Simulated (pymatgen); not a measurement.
# Ba₂ZnBi₂: X-ray and neutron lines compared

Ba₂ZnBi₂ in the orthorhombic space group Ibam, with a = 7.280 Å, b = 14.325 Å and c = 7.089 Å. Both patterns were computed from this one structure by kinematic theory, for Co Kα radiation (1.7903 Å) and neutrons of 2.0775 Å (nuclear scattering alone). The axis Q = 4π sin θ/λ doesn’t depend on the wavelength, so lines of the same planes stand at the same place.

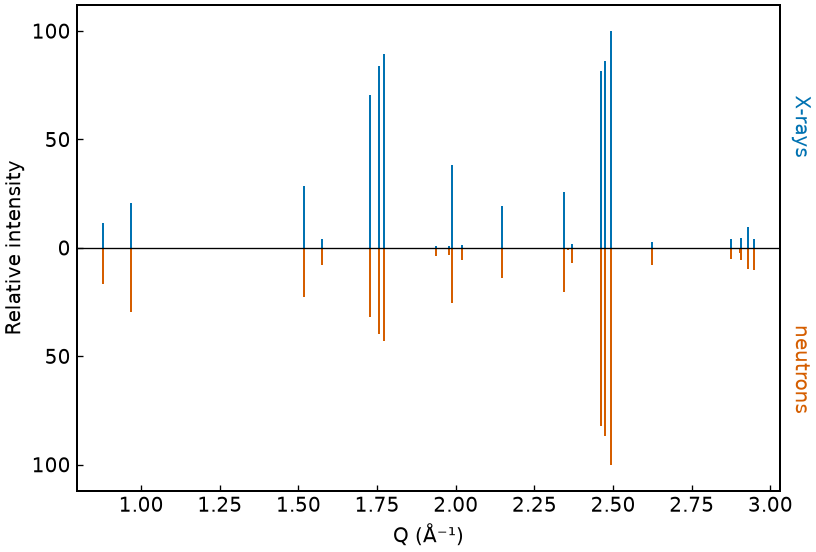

(042), at d = 2.519 Å, is the strongest line with both in the range shown. (002) goes from 89 % with X-rays to 43 % with neutrons. X-rays scatter from electrons, so Bi with 83 of them outweighs Zn with 30, and the atoms' scattering falls off towards high Q. Neutrons scatter from nuclei, without such a fall-off, and with scattering lengths that have nothing to do with the number of electrons: 8.5 fm for Bi, 5.1 fm for Ba and 5.7 fm for Zn. The X-ray pattern was computed with B factors of 0.5 to 0.6 Å², the neutron pattern with the atoms at rest. Both patterns are scaled to their strongest line in the range shown; lines under about 0.5 % are missing.

Measured cost of the runs behind these results (pymatgen, Ba2ZnBi2), all on 1 thread of Arm Neoverse V1, shared host:

| run | wall time |
| --- | --- |
| X-ray powder pattern | 1.4 s |
| neutron powder pattern | 1.4 s |
